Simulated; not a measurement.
Single-point calculation, with input and output: ZnNi

ZnNi (P4/mmm, 2 atoms in the cell), computed with DFT, PBEsol, PAW with the program's default frozen-core files, scalar-relativistic; levels and slopes on a fine mesh, independent-particle optical spectra, no spin polarisation.

The structure derives from an entry of the Crystallography Open Database. It belongs to a series of runs on one base structure; here: PAW files in place of LAPW. Figures and captions count atoms from 1; the log counts them from 0 in places.

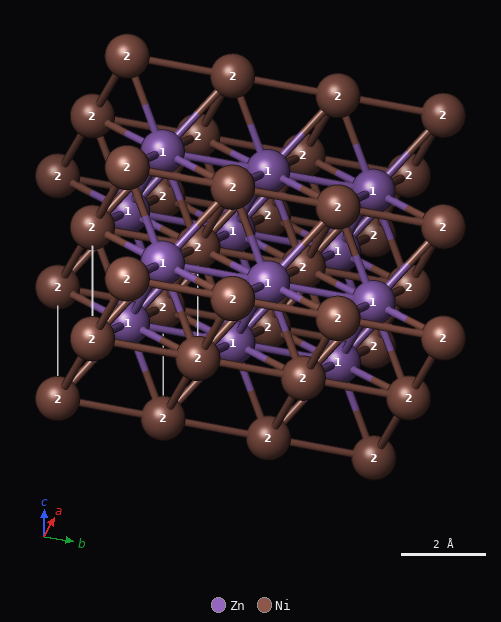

*The structure (ball-and-stick view of the cell of the calculation, repeated 2 × 3 × 2, seen at an oblique angle; atoms are numbered from 1 in the order of the input). An atom can appear more than once, as a periodic image.*

Near neighbours in the periodic cell (some may lie outside the picture): Zn has 8 Ni at 2.48 Å and 4 Zn at 2.66 Å; Ni has 4 Ni at 2.66 Å and 8 Zn at 2.48 Å.

Input file
```yaml
crystal:
  lattice:
    - [2.65909082834, 0.0, 0.0]
    - [0.0, 2.65909082834, 0.0]
    - [0.0, 0.0, 3.24306656681]
  atoms:
    - { symbol: Zn, position: [0.5, 0.5, 0.5] }
    - { symbol: Ni, position: [0.0, 0.0, 0.0] }
kpoints:
  mp_grid: { grid: [12, 12, 10] }
scf:
  occupations: { method: fermi_dirac, width: 0.05 }
hamiltonian:
  xc: pbesol
  pseudopotentials: { kind: paw }
output:
  forces: true
  stress: true
  eigenvalues: true
  eigenstates:
    nscf_kmesh: { grid: [20, 20, 16] }
    de_dk: true
    e_range: [-14, 14]
  optics:
    e_range: [0, 20]
    de: 0.2
    sigma: 0.2
    bands: { spectra_wanted_up_to: 20 }
    nscf_kmesh: { grid: [20, 20, 16] }
    drude_damping: 0.1
checkpoint:
  write: ck
  write_wavefunctions: false
```

Machine: 2 threads of Arm Neoverse V1, 24 GiB of memory available, shared host.

Command:
```bash
dft run input.yaml --threads 2 --pin off --max-ram 6144MiB --backend cpu --events-out ev --progress --plain --runs-dir out
```

What the program printed
```
Engine: dft, aarch64-unknown-linux-gnu
Pseudopotentials: kind: paw
Pseudopotential: Zn, paw, valence charge 12, recommended cutoff 420 eV (normal), Zn.paw
Pseudopotential: Ni, paw, valence charge 18, recommended cutoff 420 eV (normal), Ni.paw
Functional definition: PBEsol
  exchange = pbesol_x
  correlation = pbesol_c
Crystal: 2 atoms, lattice volume = 22.931 Å³
Basis set: ecut = 420 eV, 455 PW (Γ), exchange–correlation on 36×36×48 points (8 copies of the dense FFT grid, shifted against one another)
Bands: 19, of which v1, the nominal top of the filled ones, is band 15 counted from 1 (14 counted from 0)
Symmetry: 16 space group operations
Space group: P4/mmm (ITA 123), of the structure as read, at distance tolerance 2.8e-5 Å
k-points: 168 of 1440
Non-local potential: Zn, projectors of the file, l = 0: 2, l = 1: 2, l = 2: 3, l = 3: 1
Non-local potential: Ni, projectors of the file, l = 0: 3, l = 1: 2, l = 2: 3, l = 3: 1
PAW form: soft (Blöchl's): semilocal exchange-correlation on the pseudo side does not see the compensation charge
PAW frozen core: Zn, regenerated for the run's functional, and the local potential with it (the file was generated under x = pbe(κ = 0.804, μ = 0.2195149727645171), c = pbe(β = 0.06672455060314922))
PAW frozen core: Ni, regenerated for the run's functional, and the local potential with it (the file was generated under x = pbe(κ = 0.804, μ = 0.2195149727645171), c = pbe(β = 0.06672455060314922))
PAW one-centre angular grid: Zn, 590 points (default); XC on 64 Gauss nodes
PAW one-centre angular grid: Ni, 590 points (default); XC on 64 Gauss nodes
Initial density: superposition of atomic densities (neutral atoms: chi_scale 0, normalization atom), corrected by the library's trained network
Initial wavefunctions: pseudopotential atomic-orbital guess
Functional: x = pbesol(κ = 0.804, μ = 0.12345679012345678), c = pbesol(β = 0.046)
SCF iter   1: F=—  HF=-9086.441796 eV  |F-HF|=—  |Δ(HF+E_count)|=         —  Δρ=2.46e-2  dr2=8.54e-2  ethr=1.77e-3  ⟨swp⟩=5.5  Hψ=14189  notcnv=0
preconditioner: auto → none  [metal: Δε(μ)=0.093 eV  Ē_g=11.603 eV  σ=0.050 eV  W_gap=0.43  n_scr=6 (ndim 8)  ℏωp=36.4 eV  f_vac=0.000  D(μ)=0.46/eV (n_scr^D=0)  sad-step TF]
SCF iter   2: F=—  HF=-9086.432763 eV  |F-HF|=—  |Δ(HF+E_count)|=   9.03e-3  Δρ=1.16e-2  dr2=2.21e-2  ethr=2.85e-4  ⟨swp⟩=2.0  Hψ=5163  notcnv=0  defer=10
SCF iter   3: F=—  HF=-9086.430450 eV  |F-HF|=—  |Δ(HF+E_count)|=   2.31e-3  Δρ=2.33e-3  dr2=6.95e-4  ethr=7.37e-5  ⟨swp⟩=2.0  Hψ=4011  notcnv=0  defer=10
SCF iter   4: F=—  HF=-9086.430106 eV  |F-HF|=—  |Δ(HF+E_count)|=   3.44e-4  Δρ=6.12e-4  dr2=4.86e-5  ethr=2.32e-6  ⟨swp⟩=2.0  Hψ=5013  notcnv=0  defer=10
SCF iter   5: F=—  HF=-9086.430088 eV  |F-HF|=—  |Δ(HF+E_count)|=   1.74e-5  Δρ=1.28e-4  dr2=9.74e-7  ethr=1.62e-7  ⟨swp⟩=2.1  Hψ=4521  notcnv=0  defer=10
SCF iter   6: F=—  HF=-9086.430093 eV  |F-HF|=—  |Δ(HF+E_count)|=   4.55e-6  Δρ=2.33e-5  dr2=2.88e-8  ethr=3.25e-9  ⟨swp⟩=2.0  Hψ=5298  notcnv=0  defer=10
SCF iter   7: F=—  HF=-9086.430093 eV  |F-HF|=—  |Δ(HF+E_count)|=   4.18e-8  Δρ=1.45e-6  dr2=1.85e-10  ethr=9.62e-11  ⟨swp⟩=2.0  Hψ=5338  notcnv=0  defer=10
SCF iter   8: F=-9086.430093 eV  HF=-9086.430093 eV  |F-HF|=1.82e-12  |Δ(HF+E_count)|=  4.73e-11  Δρ=1.38e-7  dr2=2.34e-12  ethr=1.00e-12  ⟨swp⟩=6.9  Hψ=16783  notcnv=0
SCF 1 converged in 8 iterations: F = -9086.430093 eV  dr2 = 2.34e-12
  greatest PAW one-centre occupation: 1.001 electrons in one spin orbital (limit 2), on the Ni atom at site 1 (counted from 0), in its partial waves of l = 1
```

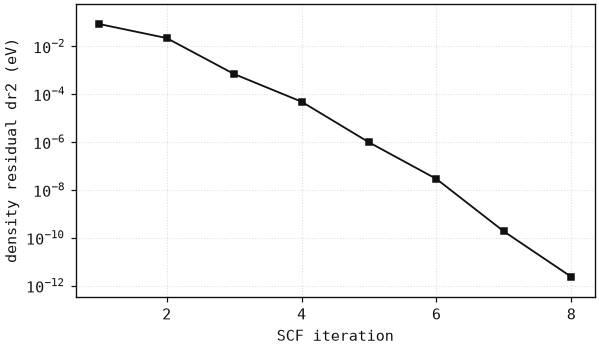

*Convergence of the self-consistent field: density residual dr2 against the SCF iteration.*

The residual falls at every step.

```
NSCF: frozen V_eff on 594 k-points
Optics k sum: 0 of 594 k-points
Optics k sum: 30 of 594 k-points
Optics k sum: 60 of 594 k-points
Optics k sum: 90 of 594 k-points
Optics k sum: 119 of 594 k-points
Optics k sum: 149 of 594 k-points
Optics k sum: 179 of 594 k-points
Optics k sum: 208 of 594 k-points
Optics k sum: 238 of 594 k-points
Optics k sum: 268 of 594 k-points
Optics k sum: 297 of 594 k-points
Optics k sum: 327 of 594 k-points
Optics k sum: 357 of 594 k-points
Optics k sum: 387 of 594 k-points
Optics k sum: 416 of 594 k-points
Optics k sum: 446 of 594 k-points
Optics k sum: 476 of 594 k-points
Optics k sum: 505 of 594 k-points
Optics k sum: 535 of 594 k-points
Optics k sum: 565 of 594 k-points
Optics k sum: 594 of 594 k-points
Optics k sum: 0 of 594 k-points
Optics k sum: 30 of 594 k-points
Optics k sum: 60 of 594 k-points
Optics k sum: 90 of 594 k-points
Optics k sum: 119 of 594 k-points
Optics k sum: 149 of 594 k-points
Optics k sum: 179 of 594 k-points
Optics k sum: 208 of 594 k-points
Optics k sum: 238 of 594 k-points
Optics k sum: 268 of 594 k-points
Optics k sum: 297 of 594 k-points
Optics k sum: 327 of 594 k-points
Optics k sum: 357 of 594 k-points
Optics k sum: 387 of 594 k-points
Optics k sum: 416 of 594 k-points
Optics k sum: 446 of 594 k-points
Optics k sum: 476 of 594 k-points
Optics k sum: 505 of 594 k-points
Optics k sum: 535 of 594 k-points
Optics k sum: 565 of 594 k-points
Optics k sum: 594 of 594 k-points
Optics k sum: 0 of 594 k-points
Optics k sum: 30 of 594 k-points
Optics k sum: 60 of 594 k-points
Optics k sum: 90 of 594 k-points
Optics k sum: 119 of 594 k-points
Optics k sum: 149 of 594 k-points
Optics k sum: 179 of 594 k-points
Optics k sum: 208 of 594 k-points
Optics k sum: 238 of 594 k-points
Optics k sum: 268 of 594 k-points
Optics k sum: 297 of 594 k-points
Optics k sum: 327 of 594 k-points
Optics k sum: 357 of 594 k-points
Optics k sum: 387 of 594 k-points
Optics k sum: 416 of 594 k-points
Optics k sum: 446 of 594 k-points
Optics k sum: 476 of 594 k-points
Optics k sum: 505 of 594 k-points
Optics k sum: 535 of 594 k-points
Optics k sum: 565 of 594 k-points
Optics k sum: 594 of 594 k-points
NSCF: frozen V_eff on 594 k-points
output.optics: what the bands over the 32 summed would add to eps1, eps2 and the energy-loss function is held between a lower and an upper bound (7 Lanczos steps). eps1, eps2 and their loss function (loss_summed_bands) are given on every row as the summed bands alone make them. Along an axis, on a row where the two bounds hold the loss function to about 1 % of the greater of itself and 0.5 % of |1/eps|, its cell (loss_completed) is given, with the completed eps1 and eps2 that it is formed of (a cell that is left empty reads nan in the table and null in the record). The two bounds hold it so along every axis on all 100 rows up to 20.000 eV. The run works to bound the rows up to 20.000 eV and no higher ones: a peak of the loss function over that energy may be left empty with no warning. To have the run work for it, set output.optics.bands.spectra_wanted_up_to to a higher energy. perfect_screening_sum, loss_f_sum_n_eff and, beside carriers, perfect_screening_limit are those of loss_summed_bands: over the bounded function the two sums would run over rows that are not all bounded, and lack what the bands left out lay past the top of the energy grid. Bounded is said of the bands left out alone, which are those that the basis at basis.ecutwfc holds: it says nothing of that cutoff, of the k-point mesh, of what the sum inside its cells errs by (eps2_relative_error), of the factors of all_electron_strengths, nor of how far the SCF is converged. The bands left out are taken at the k-points, and what their mean over the points' cells stands off that by is in neither bound: the run's estimate of it, which the test of a row counts in, is 0.02 % of |eps| at the most among the values given; where the mean stood off by over 0.5 % the points' spread read 0.1 to 3 times that
SCF converged after 8 iterations
Free energy (F): -9086.430093 eV
Harris-Foulkes:  -9086.430093 eV  (|F-HF|=1.82e-12)
Internal energy: -9086.426174 eV  (E = F + TS)
E sigma→0 (E₀):  -9086.428134 eV
Entropy (-TS):   -0.003919 eV (-1.959 meV/atom)
Fermi energy:    15.843254 eV
--- Per-component energies (eV) ---
  E_band       = -210.822878
  E_kinetic    = 418.206998
  E_local      = -5024.333899  (includes V_loc(G=0)·N_el)
  E_nonlocal   = 1251.106498
  E_hartree    = 2113.950210
  E_xc         = -222.290088
  E_vxc        = -164.591849  (∫ρ·V_xc dr)
  E_paw        = -3385.189493  (= ΣΔE_a)
  E_vpaw       = -919.111279  (= ΣTr[D̂ρ^β])
  E_aug_tail   = 0.000166  (compensation charges beyond the density's cutoff)
  E_ewald      = -4238.871211
  E_core_change = 0.994644  (= ΣΔE_core)
  E_smearing   = -0.003919  (= −TS)
  E_closure    = -0.000000  (closes the sum)
  Σ components = -9086.430093   (vs F -9086.430093, Δ=0.00e0)
--- Forces (eV/Å), atoms counted from 1 ---
  atom   1  Zn     0.00000000     0.00000000     0.00000000
  atom   2  Ni    -0.00000000    -0.00000000     0.00000000
  max |Σ_I F_I| component: 3.32e-29 eV/Å
--- Stress (GPa, compression-positive) ---
        0.011830       0.000000       0.000000
        0.000000       0.011830       0.000000
        0.000000       0.000000       0.027472
  P = ⅓ Tr σ = 0.0170 GPa (0.170 kbar)
--- Band table (eV; the first three rows and the last of 168) ---
  k-point 0: bands = ["-86.7797", "-47.3625", "-47.2975", "-47.2975", "5.3375", "8.0185", "8.1142", "8.9812", "8.9812", "9.1954", "13.3669", "13.5827", "14.9233", "14.9233", "15.2012", "18.8862", "25.1707", "25.9065", "25.9065"]
  k-point 1: bands = ["-86.7796", "-47.3630", "-47.2974", "-47.2974", "5.4846", "8.0320", "8.1430", "8.9810", "8.9810", "9.1984", "13.3522", "13.5097", "14.8749", "14.8749", "15.1971", "17.9871", "26.1418", "26.1418", "26.3661"]
  k-point 2: bands = ["-86.7796", "-47.3644", "-47.2974", "-47.2974", "5.9142", "8.0676", "8.2284", "8.9806", "8.9806", "9.2062", "13.1939", "13.3132", "14.7521", "14.7521", "15.1862", "16.4097", "26.8212", "26.8212", "28.8909"]
  k-point 167: bands = ["-86.7701", "-47.3570", "-47.3495", "-47.3495", "8.0654", "8.3677", "8.3677", "9.2654", "9.5395", "12.3528", "12.6070", "12.6070", "15.0140", "15.6226", "21.3430", "21.3803", "21.3803", "21.4196", "21.4196"]
--- Fermi surface from the table of eigenstates, both spin states counted (twice the sheets' area in a run without spin) ---
  How far the three rows differ hints at the mesh's error and does not bound it.
  reading                E - E_F (eV)   area (Å⁻²)  resistivity times mean free path along x, y, z (Ω·m²), under one mean free path over the surface
  by tetrahedra               -0.0149       31.889  1.3046e-15  1.3046e-15  6.2648e-16
  by the states' slopes       -0.0362       31.133  1.2996e-15  1.2996e-15  6.5954e-16
  on every second point        0.0262       30.716  1.3207e-15  1.3207e-15  6.6672e-16
```

Results in brief

| quantity | value |
| --- | --- |
| outcome | converged |
| space group (tolerance 0.01 Å) | P4/mmm (123) |
| electrons treated | 30 |
| free energy | −9086.4301 eV |
| Fermi energy | 15.843 eV |
| pressure | 0.02 GPa |
| largest force (length of the vector) | under 0.001 eV/Å |
| wall time | 3 min (CPU time 4.2 min) |
| peak memory | 2 GiB |

Notes

Warnings of the run: the optical spectrum is taken on partly filled bands. The run has no spin polarisation, so a magnetic state may lie lower.
